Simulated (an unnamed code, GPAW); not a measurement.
## Accuracy in the optics of RbZnCl3 (model structure)

Settings are changed, step by step, from a base run on RbZnCl3 (model structure). The cell was made here by substitution or stacking, whether or not such a phase is known. It was built so: All F replaced by Cl and K replaced by Rb in the Pm-3m structure of KZnF3. The cell is first relaxed with the unnamed code.

Main program and level: GPAW 26.7.0; DFT, PBE, plane-wave PAW (GPAW data sets), scalar-relativistic, RPA, optical limit.

### 1. Starting point

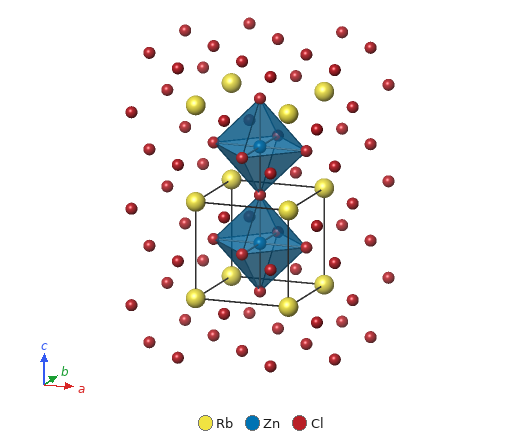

Start, viewed slightly off an axis; rubidium yellow, zinc blue, chlorine red. 1×1×2 cells are drawn. Some periodic images of atoms are drawn too.

Structure file:

```cif
data_structure
_symmetry_space_group_name_H-M 'Pm-3m'
_symmetry_Int_Tables_number 221
_cell_length_a 5.1670
_cell_length_b 5.1670
_cell_length_c 5.1670
_cell_angle_alpha 90.000
_cell_angle_beta 90.000
_cell_angle_gamma 90.000
_cell_volume 137.95
loop_
_atom_site_label
_atom_site_type_symbol
_atom_site_symmetry_multiplicity
_atom_site_Wyckoff_symbol
_atom_site_fract_x
_atom_site_fract_y
_atom_site_fract_z
_atom_site_occupancy
Rb1 Rb 1 a 0.00000 0.00000 0.00000 1
Zn1 Zn 1 b 0.50000 0.50000 0.50000 1
Cl1 Cl 3 c 0.50000 0.00000 0.50000 1
```

### 2. Relaxation

Spectra hang on bond lengths, so the cell is first brought to its minimum.

This step: DFT, PBE, plane-wave PAW, default files, scalar-relativistic, relaxation (unnamed code).

input.yaml

```yaml
crystal:
  lattice:
    - [5.16701613, 0.0, 0.0]
    - [0.0, 5.16701613, 0.0]
    - [0.0, 0.0, 5.16701613]
  atoms:
    - { symbol: Rb, position: [0.0, 0.0, 0.0] }
    - { symbol: Zn, position: [0.5, 0.5, 0.5] }
    - { symbol: Cl, position: [0.5, 0.0, 0.5] }
    - { symbol: Cl, position: [0.0, 0.5, 0.5] }
    - { symbol: Cl, position: [0.5, 0.5, 0.0] }
kpoints:
  mp_grid: { grid: [5, 5, 5] }
scf:
  occupations: { method: fermi_dirac, width: 0.05 }
hamiltonian:
  xc: pbe
output:
  forces: true
  stress: true
  write_density: true
  write_potential: true
  elf: true
  volumetric_format: npy
relax:
  f_tol: 0.02
  max_steps: 50
  cell: {}
```

On the command line:

```
$ dft run input.yaml --threads 1 --pin off --max-ram 4096MiB --backend cpu --events-out ev --progress --plain --runs-dir out
```

Numbers of over 12 decimals in the logs are rounded to 6 here.

The log of the run:

```text
Engine: dft, aarch64-unknown-linux-gnu
Pseudopotentials: kind: paw
Pseudopotential: Rb, paw, valence charge 9, recommended cutoff 420 eV (normal), Rb.paw
Pseudopotential: Zn, paw, valence charge 12, recommended cutoff 420 eV (normal), Zn.paw
Pseudopotential: Cl, paw, valence charge 7, recommended cutoff 420 eV (normal), Cl.paw
Functional definition: PBE
  parameter kappa = 0.804
[...]
F+E_penalty+E_count = -9831.99256549 eV   max|allowed force component| = 3.024e-30 eV/Å   (the final SCF, on the basis selected at the relaxed cell)
  cell:  # Å, volume = 125.6589 Å³
    - [5.008770, 0, 0]
    - [0, 5.008770, 0]
    - [0, 0, 5.008770]
  atoms:
    - { symbol: Rb, position: [0, 0, 0] }
    - { symbol: Zn, position: [0.5, 0.5, 0.5] }
    - { symbol: Cl, position: [0.5, 0, 0.5] }
    - { symbol: Cl, position: [0, 0.5, 0.5] }
    - { symbol: Cl, position: [0.5, 0.5, 0] }
[key lines of the parts left out:]
SCF converged after 6 iterations
Free energy (F): -9831.992565 eV
Fermi energy:    3.654169 eV
P = ⅓ Tr σ = -0.0180 GPa (-0.180 kbar)
```

Wall time 12 s (1 thread of Arm Neoverse V2, shared host); peak memory 0.39 GiB.

Step by step:

```tsv
step	energy less that of the first step (eV)	largest force component (eV/Å)	pressure (GPa)	volume (Å³)
1	0.0000	0.0000	-2.63	137.95
2	-0.0963	0.0000	-1.11	129.98
3	-0.1120	0.0000	0.25	124.74
4	-0.1125	0.0000	-0.02	125.66
5*	-0.1110	0.0000	-0.02	125.66
```

Relaxation steps marked * repeat the geometry before them on a plane-wave basis chosen anew for their cell, so energy and pressure can jump there.

Forces are held to the 48 operations that the run works with; a distortion that breaks them can't arise in this run.

```tsv
conventional cell, symmetrised	before	after	change
a (Å)	5.167	5.009	-3.1 %
b (Å)	5.167	5.009	-3.1 %
c (Å)	5.167	5.009	-3.1 %
volume (Å³/atom)	27.59	25.13	-8.9 %
```

Final coordinates:

```xyz
5
Lattice="5.0088 0.0000 0.0000 0.0000 5.0088 0.0000 0.0000 0.0000 5.0088" Properties=species:S:1:pos:R:3 pbc="T T T"
Rb    0.0000    0.0000    0.0000
Zn    2.5044    2.5044    2.5044
Cl    2.5044    0.0000    2.5044
Cl    0.0000    2.5044    2.5044
Cl    2.5044    2.5044    0.0000
```

The relaxation ends with a pressure of -0.02 GPa.

### 3. Ground state

First the ground state: is it a metal or has it a gap?

This step: DFT, PBE, plane-wave PAW (GPAW data sets), scalar-relativistic, ground state (GPAW 26.7.0).

gs.py

```python
from ase import Atoms
from ase.dft.bandgap import bandgap
from gpaw import GPAW, PW, FermiDirac

atoms = Atoms(['Rb', 'Zn', 'Cl', 'Cl', 'Cl'],
              cell=[[5.00876975, 0.00000000, 0.00000000],
                    [0.00000000, 5.00876975, 0.00000000],
                    [0.00000000, 0.00000000, 5.00876975]],
              scaled_positions=[[0.00000000, 1.00000000, 1.00000000],
                                [0.50000000, 0.50000000, 0.50000000],
                                [0.50000000, 1.00000000, 0.50000000],
                                [0.00000000, 0.50000000, 0.50000000],
                                [0.50000000, 0.50000000, 0.00000000]],
              pbc=[True, True, True])
atoms.calc = GPAW(mode=PW(500), xc='PBE', kpts={'size': (5, 5, 5), 'gamma': True},
                  occupations=FermiDirac(0.05), maxiter=150, txt='gs.txt')
print('energy (eV)', atoms.get_potential_energy())
print('Fermi level (eV)', atoms.calc.get_fermi_level())
print('valence electrons', atoms.calc.get_number_of_electrons())
print('gap (eV)', bandgap(atoms.calc, output=None)[0])
print('direct gap (eV)', bandgap(atoms.calc, direct=True, output=None)[0])
atoms.calc.write('gs.gpw')
```

On the command line:

```
$ OMP_NUM_THREADS=1 python gs.py
```

The log of the run:

```text
__  _  _
 | _ |_)|_||  |
 |__||  | ||/\| - 26.7.0

Versions:
  Python: 3.12.14
  ASE:    3.29.0
  Numpy:  2.5.5
  Scipy:  1.18.1
  Libxc:  7.0.0

Input parameters:
  mode=PW(ecut=500.0),
  kpts=MonkhorstPack(size=(5, 5, 5), gamma=True),
  maxiter=150,
  occupations=Occupations(name='fermi-dirac', width=0.05, fixmagmom=False),
  xc=XC(name='PBE')

Diagonalizing LCAO Hamiltonian
Converting LCAO to pw mode
[...]
|         24 |         9.321 |     0.000 |
|         25 |         9.321 |     0.000 |

Gap: 1.473 eV
Transition (v -> c):
  (s=0, k=9, n=20, [0.40, 0.40, 0.40]) -> (s=0, k=0, n=21, [0.00, 0.00, 0.00])
Direct/indirect transitions are different
Direct gap: 1.810 eV
Transition at: (s=0, k=0, n=20, [0.00, 0.00, 0.00])

--- standard output ---
energy (eV) -14.608655
Fermi level (eV) 2.136917
valence electrons 42.0
gap (eV) 1.472530
direct gap (eV) 1.810238
[key lines of the parts left out:]
Converged in 11 steps
Free energy:     -14.608655
dipole moment: (-37.945648, -37.945648, -37.945648)  # |e|*Ang
```

This step gave:

* energy: -14.61 eV
* Fermi energy: 2.137 eV
* gap on the k-mesh: 1.473 eV
* direct gap on the mesh: 1.810 eV
* electrons: 42

There is a gap, 1.47 eV on this mesh (points off the mesh can give less), so no carriers' term is needed.

### 4. Bands for the response

The response needs many more empty bands than the density does.

This step: DFT, PBE, plane-wave PAW (GPAW data sets), scalar-relativistic, bands at fixed density (GPAW 26.7.0).

nscf.py

```python
from ase.dft.bandgap import bandgap
from gpaw import GPAW, FermiDirac

calc = GPAW('gs.gpw').fixed_density(kpts={'size': (6, 6, 6), 'gamma': True}, nbands=68, convergence={'bands': 62},
                                    occupations=FermiDirac(0.001), txt='nscf.txt')
print('gap (eV)', bandgap(calc, output=None)[0])
print('direct gap (eV)', bandgap(calc, direct=True, output=None)[0])
print('top band over the Fermi level (eV)', min(calc.get_eigenvalues(kpt=k)[61] for k in range(len(calc.get_ibz_k_points()))) - calc.get_fermi_level())
calc.write('full.gpw', mode='all')
```

On the command line:

```
$ OMP_NUM_THREADS=1 python nscf.py
```

The log of the run:

```text
Diagonalizing LCAO Hamiltonian
Converting LCAO to pw mode
convergence criteria:
- Maximum integral of absolute [eigenst]ate change: 4e-08 eV^2 / valence electron
maximum number of iterations: 150

SCF iterations
|iter     |      energy | eigst |  dens |
|iter:   1||             | +3.72 |       |
|iter:   2||             | +2.48 |       |
|iter:   3||             | +1.57 |       |
[...]
|iter:  19||             | -6.77 |       |
|iter:  20||             | -7.09 |       |
|iter:  21||             | -7.42c|       |
SCF steps: 21
  __  _  _
 | _ |_)|_||  |
 |__||  | ||/\| - 26.7.0

Versions:
  Python: 3.12.14
  ASE:    3.29.0
  Numpy:  2.5.5
  Scipy:  1.18.1
  Libxc:  7.0.0

Input parameters:
  mode=PW(ecut=500.0),
  convergence={'bands': 62},
  gpts=array([27, 27, 27]),
  kpts=MonkhorstPack(size=(6, 6, 6), gamma=True),
  maxiter=150,
  nbands=68,
  occupations=Occupations(name='fermi-dirac', width=0.001, fixmagmom=False),
  parallel={},
  xc=XC(name='PBE')

--- standard output ---
gap (eV) 1.394496
direct gap (eV) 1.810238
top band over the Fermi level (eV) 23.180966
```

Numbers from this step:

```
gap on the k-mesh : 1.394 eV
```

### 5. Dielectric function, RPA

Local fields let the induced charge screen the field inside the cell, which as a rule lowers ε, most along directions where the density is uneven.

This step: DFT, PBE, plane-wave PAW (GPAW data sets), scalar-relativistic, RPA, optical limit (GPAW 26.7.0).

df.py

```python
from gpaw.response.df import DielectricFunction

df = DielectricFunction('full.gpw', frequencies={'type': 'nonlinear', 'domega0': 0.03, 'omega2': 8},
                        ecut=50,
                        eta=0.1,
                        nbands=62,
                        txt='df.txt')
for direction in ['x']:
    df.get_dielectric_function(xc='RPA', direction=direction, filename=f'df_{direction}.csv')
```

On the command line:

```
$ OMP_NUM_THREADS=1 python df.py
```

The log of the run:

```text
Using integrator: PointIntegrator
NonLinearFrequencyDescriptor(from 0.000 to 50.622 eV, 467 points)
Nonperiodic BCs:  [False False False]
Using integrator: PointIntegrator
NonLinearFrequencyDescriptor(from 0.000 to 50.622 eV, 467 points)
Nonperiodic BCs:  [False False False]

Calculating chi0 body with:
    Ground state adapter containing:
    Number of spins: 1
    Number of kpoints: 216
    Number of irreducible kpoints: 20
    Number of completely occupied states: 21
    Number of partially occupied states: 21

    Linear response parametrization:
    q_c: [0.0, 0.0, 0.0]
[...]
Calculating chi0 optical extensions with:
    Ground state adapter containing:
    Number of spins: 1
    Number of kpoints: 216
    Number of irreducible kpoints: 20
    Number of completely occupied states: 21
    Number of partially occupied states: 21

    Linear response parametrization:
    Number of frequency points: 467
    Planewave cutoff: 50.0
    Number of bands: 62
    Number of planewaves: 93
    Broadening (eta): 0.1
Integrating chi0 head and wings.

Symmetries of q_c:
    Direct symmetries (Uq -> q): 48
    Indirect symmetries (TUq -> q): 0
In total 48 allowed symmetries.

20 groups of equivalent kpoints. 90.740741% reduction.

Integral kind: spectral function wings
```

This step gave:

| Item | Value |
| --- | --- |
| electronic dielectric constant ε∞, mean over x, y and z (by symmetry where fewer were run) | 3.396 |
| main peak of Im epsilon, first axis | 7.135 eV |

The Im ε, E ∥ x has structure finer than the step of the table below, so its rows give means over 1 eV, whole bins alone (the curve runs from 0 to 19.9 eV). Peaks (eV: height): 5.6: 2.44, 6.5: 2.62, 7.2: 3.27, 7.8: 2.97, 8.6: 3.08, 10.1: 2.72, 12.3: 2.32.

Values under the direct gap are tails of Lorentzian lines. Table of Im ε, E ∥ x by photon energy; means over each step:

```tsv
photon energy (eV)	Im ε, E ∥ x
1	0.0305
2	0.339
3	0.861
4	0.907
5	1.73
6	1.98
7	2.31
8	2.58
9	2.82
10	2.39
11	1.79
12	2.00
13	1.73
14	1.21
15	1.11
16	1.08
17	0.980
18	1.03
19	1.09
```

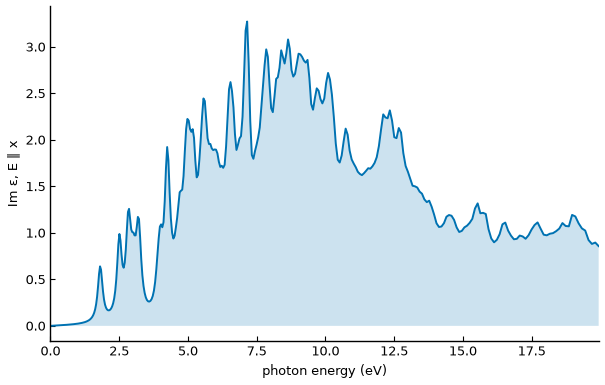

Im ε, E ∥ x against photon energy.

### 6. Fewer bands

Against step 5, at the same geometry, the band count changes.

How many empty bands does the window need?

Edit df.py of step 5 so:

```diff
@@ -5,3 +5,3 @@
                         eta=0.1,
-                        nbands=62,
+                        nbands=34,
                         txt='df.txt')
```

On the command line:

```
$ OMP_NUM_THREADS=1 python df.py
```

The log of the run:

```text
Using integrator: PointIntegrator
NonLinearFrequencyDescriptor(from 0.000 to 36.748 eV, 423 points)
Nonperiodic BCs:  [False False False]
Using integrator: PointIntegrator
NonLinearFrequencyDescriptor(from 0.000 to 36.748 eV, 423 points)
Nonperiodic BCs:  [False False False]

Calculating chi0 body with:
    Ground state adapter containing:
    Number of spins: 1
    Number of kpoints: 216
    Number of irreducible kpoints: 20
    Number of completely occupied states: 21
    Number of partially occupied states: 21

    Linear response parametrization:
    q_c: [0.0, 0.0, 0.0]
[...]
Calculating chi0 optical extensions with:
    Ground state adapter containing:
    Number of spins: 1
    Number of kpoints: 216
    Number of irreducible kpoints: 20
    Number of completely occupied states: 21
    Number of partially occupied states: 21

    Linear response parametrization:
    Number of frequency points: 423
    Planewave cutoff: 50.0
    Number of bands: 34
    Number of planewaves: 93
    Broadening (eta): 0.1
Integrating chi0 head and wings.

Symmetries of q_c:
    Direct symmetries (Uq -> q): 48
    Indirect symmetries (TUq -> q): 0
In total 48 allowed symmetries.

20 groups of equivalent kpoints. 90.740741% reduction.

Integral kind: spectral function wings
```

Read-outs, printed or worked out from the files:

* electronic dielectric constant ε∞, mean over x, y and z (by symmetry where fewer were run): 3.238
* main peak of Im epsilon, first axis: 7.140 eV

The runs together. Im ε against photon energy; read off at these points:

```tsv
photon energy (eV)	base run	fewer bands
0.0	0	0
1.0	0.0242	0.0236
2.0	0.215	0.209
3.0	1.01	0.968
4.0	1.08	1.03
5.0	2.22	2.15
6.0	1.90	1.88
6.5	2.55	2.55
7.0	2.37	2.35
7.2	2.90	2.96
7.8	2.84	-
8.0	2.45	-
8.6	2.98	-
9.0	2.89	-
10.0	2.55	-
11.0	1.76	-
12.0	2.06	-
13.0	1.66	-
14.0	1.15	-
15.0	1.04	-
16.0	0.970	-
17.0	0.949	-
18.0	0.976	-
19.0	1.19	-
```

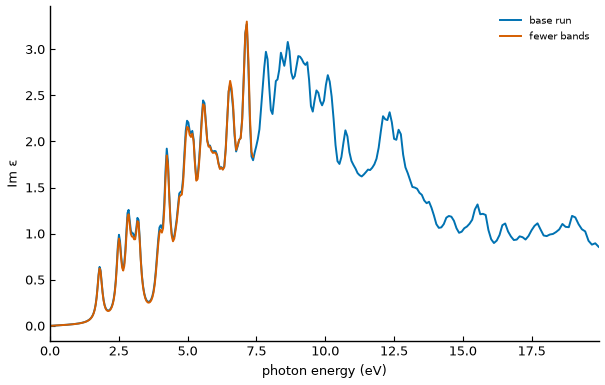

Im ε against photon energy.

ε∞ goes from 3.40 to 3.24.

The most distinct maxima of the Im ε (base run) lie at 6.55, 7.15, 7.85, 8.64 and 10.10 eV, the highest at 7.15 eV. 

### 7. Tetrahedron sum

Tetrahedron integration interpolates energies linearly between mesh points.

Edit df.py of step 6 so:

```diff
@@ -5,3 +5,4 @@
                         eta=0.1,
-                        nbands=34,
+                        nbands=62,
+                        integrationmode='tetrahedron integration',
                         txt='df.txt')
```

On the command line:

```
$ OMP_NUM_THREADS=1 python df.py
```

The log of the run:

```text
Using integrator: TetrahedronIntegrator
NonLinearFrequencyDescriptor(from 0.000 to 50.622 eV, 467 points)
Nonperiodic BCs:  [False False False]
Using integrator: TetrahedronIntegrator
NonLinearFrequencyDescriptor(from 0.000 to 50.622 eV, 467 points)
Nonperiodic BCs:  [False False False]

Calculating chi0 body with:
    Ground state adapter containing:
    Number of spins: 1
    Number of kpoints: 216
    Number of irreducible kpoints: 20
    Number of completely occupied states: 21
    Number of partially occupied states: 21

    Linear response parametrization:
[...]
20 groups of equivalent kpoints. 90.740741% reduction.

Calculating chi0 optical extensions with:
    Ground state adapter containing:
    Number of spins: 1
    Number of kpoints: 216
    Number of irreducible kpoints: 20
    Number of completely occupied states: 21
    Number of partially occupied states: 21

    Linear response parametrization:
    Number of frequency points: 467
    Planewave cutoff: 50.0
    Number of bands: 62
    Number of planewaves: 93
    Broadening (eta): 0.1
Integrating chi0 head and wings.

Symmetries of q_c:
    Direct symmetries (Uq -> q): 48
    Indirect symmetries (TUq -> q): 0
In total 48 allowed symmetries.

20 groups of equivalent kpoints. 90.740741% reduction.
```

Numbers from this step:

- electronic dielectric constant ε∞, mean over x, y and z (by symmetry where fewer were run): 3.416
- main peak of Im epsilon, first axis: 8.501 eV

The tetrahedron sum gives smoother curves; where it departs from the point sum, at least one of the two isn't converged on this mesh.

The Im ε has structure finer than the step of the table below, so its rows give means over 1 eV, whole bins alone (the curve runs from 0 to 19.9 eV). Peaks (eV: height): base run 5.6: 2.44, 6.5: 2.62, 7.2: 3.27, 7.8: 2.97, 8.6: 3.08, 10.1: 2.72, 12.3: 2.32; tetrahedron sum 8.5: 3.34, 12.3: 2.28.

The runs together. The Im ε by photon energy; means over each step:

```tsv
photon energy (eV)	base run	tetrahedron sum
1	0.0305	0.0201
2	0.339	0.281
3	0.861	0.824
4	0.907	1.06
5	1.73	1.79
6	1.98	1.93
7	2.31	2.26
8	2.58	3.03
9	2.82	2.83
10	2.39	2.42
11	1.79	1.80
12	2.00	1.94
13	1.73	1.77
14	1.21	1.21
15	1.11	1.13
16	1.08	1.07
17	0.980	0.982
18	1.03	1.00
19	1.09	1.04
```

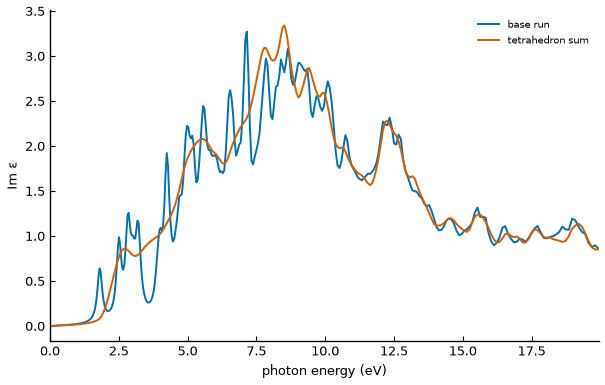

Im ε, plotted against photon energy.

ε∞ goes from 3.40 to 3.42 and the main peak, at 7.14 eV before, now lies at 8.50 eV.

### 8. Broadening, 0.3 eV

The broadening is typed; it stands in for lifetimes and for the finite mesh, and it sets peak heights.

Edit df.py of step 7 so:

```diff
@@ -4,5 +4,4 @@
                         ecut=50,
-                        eta=0.1,
+                        eta=0.3,
                         nbands=62,
-                        integrationmode='tetrahedron integration',
                         txt='df.txt')
```

On the command line:

```
$ OMP_NUM_THREADS=1 python df.py
```

The log of the run:

```text
Using integrator: PointIntegrator
NonLinearFrequencyDescriptor(from 0.000 to 50.622 eV, 467 points)
Nonperiodic BCs:  [False False False]
Using integrator: PointIntegrator
NonLinearFrequencyDescriptor(from 0.000 to 50.622 eV, 467 points)
Nonperiodic BCs:  [False False False]

Calculating chi0 body with:
    Ground state adapter containing:
    Number of spins: 1
    Number of kpoints: 216
    Number of irreducible kpoints: 20
    Number of completely occupied states: 21
    Number of partially occupied states: 21

    Linear response parametrization:
    q_c: [0.0, 0.0, 0.0]
[...]
Calculating chi0 optical extensions with:
    Ground state adapter containing:
    Number of spins: 1
    Number of kpoints: 216
    Number of irreducible kpoints: 20
    Number of completely occupied states: 21
    Number of partially occupied states: 21

    Linear response parametrization:
    Number of frequency points: 467
    Planewave cutoff: 50.0
    Number of bands: 62
    Number of planewaves: 93
    Broadening (eta): 0.3
Integrating chi0 head and wings.

Symmetries of q_c:
    Direct symmetries (Uq -> q): 48
    Indirect symmetries (TUq -> q): 0
In total 48 allowed symmetries.

20 groups of equivalent kpoints. 90.740741% reduction.

Integral kind: spectral function wings
```

Read-outs, printed or worked out from the files:

| Property | Result |
| --- | --- |
| electronic dielectric constant ε∞, mean over x, y and z (by symmetry where fewer were run) | 3.389 |
| main peak of Im epsilon, first axis | 8.637 eV |

The Im ε has structure finer than the step of the table below, so its rows give means over 1 eV, whole bins alone (the curve runs from 0 to 19.9 eV). Peaks (eV: height): base run 5.6: 2.44, 6.5: 2.62, 7.2: 3.27, 7.8: 2.97, 8.6: 3.08, 10.1: 2.72, 12.3: 2.32; broadening, 0.3 eV 8.6: 2.70.

The runs together. Im ε against photon energy; means over each step:

```tsv
photon energy (eV)	base run	broadening, 0.3 eV
1	0.0305	0.0802
2	0.339	0.373
3	0.861	0.779
4	0.907	0.967
5	1.73	1.67
6	1.98	1.93
7	2.31	2.22
8	2.58	2.47
9	2.82	2.65
10	2.39	2.31
11	1.79	1.84
12	2.00	1.91
13	1.73	1.68
14	1.21	1.25
15	1.11	1.13
16	1.08	1.07
17	0.980	0.996
18	1.03	1.02
19	1.09	1.04
```

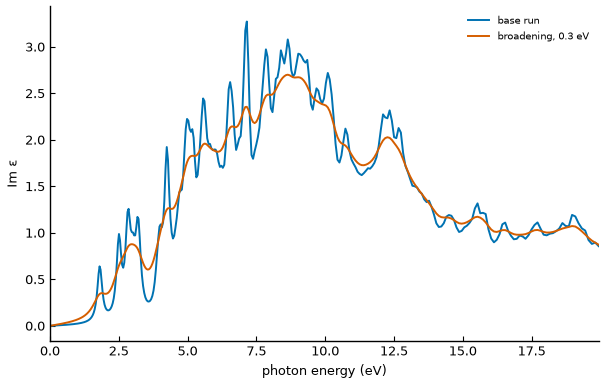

Im ε against photon energy.

ε∞ goes from 3.40 to 3.39 and the main peak, at 7.14 eV before, now lies at 8.64 eV (another peak of like height takes the lead).

(Part 1 of 2 ends here.)

[Machine, clock and banner lines and Python warnings are left out of the logs.]

[Logs are printed without paths, hosts, clocks, repeated set-up lines and the standing remarks that a program may print on its own settings, such as how far it seeks lower states.]

[Hosts, paths, dates, database ids (printed as entryN), source tags and the programs' standing remarks are cut or masked in the printed files.]
